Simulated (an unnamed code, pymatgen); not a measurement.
# Lattice constants of Mo₂C: measured and computed

Mo₂C in the orthorhombic space group Pbcn, a = 4.735 Å, b = 6.025 Å and c = 5.210 Å, as measured (Acta Metallurgica 36, 1903 (1988)). The cell and the atoms were relaxed at zero pressure with five functionals in the unnamed code.

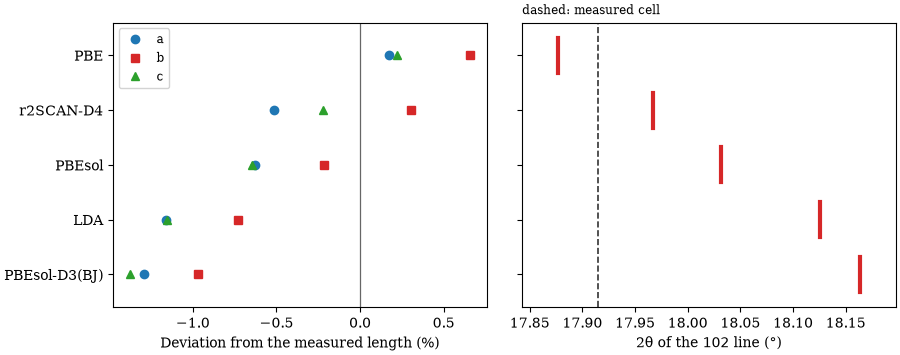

r2SCAN-D4 comes closest to the measured volume (−0.4 %); PBEsol-D3(BJ) gives the smallest cell (−3.6 %) and PBE the largest (+1.1 %). LDA, PBEsol and PBE follow in their usual order: LDA binds most strongly, PBE least. The dispersion correction in PBEsol-D3(BJ) makes the cell's volume 2.1 % smaller than with PBEsol alone. In a powder pattern that matters: with Mo Kα radiation (0.7107 Å) the (102) line stands at 17.91° for the measured cell and between 17.88° and 18.16° for the computed ones. The computed cells leave out thermal expansion and zero-point motion, which usually make a real cell slightly larger; the temperature of the measurement isn't recorded.

| functional | a (Å) | b (Å) | c (Å) | volume (%) |
| --- | --- | --- | --- | --- |
| measured | 4.735 | 6.025 | 5.210 |  |
| PBEsol-D3(BJ) | 4.674 | 5.967 | 5.138 | −3.6 |
| LDA | 4.680 | 5.981 | 5.150 | −3.0 |
| PBEsol | 4.705 | 6.012 | 5.176 | −1.5 |
| r2SCAN-D4 | 4.711 | 6.043 | 5.198 | −0.4 |
| PBE | 4.743 | 6.064 | 5.221 | +1.1 |

Measured cost of the runs behind these results (Mo2C), all on 4 threads of Arm Neoverse V1, shared host:

| program | run | level | atoms | k-mesh | cutoff | wall time |
| --- | --- | --- | --- | --- | --- | --- |
| pymatgen | X-ray powder pattern | – | – | – | – | 2.3 s |
| unnamed code | cell relaxation | PBEsol | 12 | 7×6×7 | 420 eV | 96 s |
| unnamed code | cell relaxation | PBEsol-D3(BJ) | 12 | 7×6×7 | 420 eV | 1.7 min |
| unnamed code | cell relaxation | r2SCAN-D4 | 12 | 7×6×7 | 500 eV | 2.9 min |
| unnamed code | cell relaxation | LDA | 12 | 7×6×7 | 420 eV | 98 s |
| unnamed code | cell relaxation | PBE | 12 | 7×6×7 | 420 eV | 81 s |
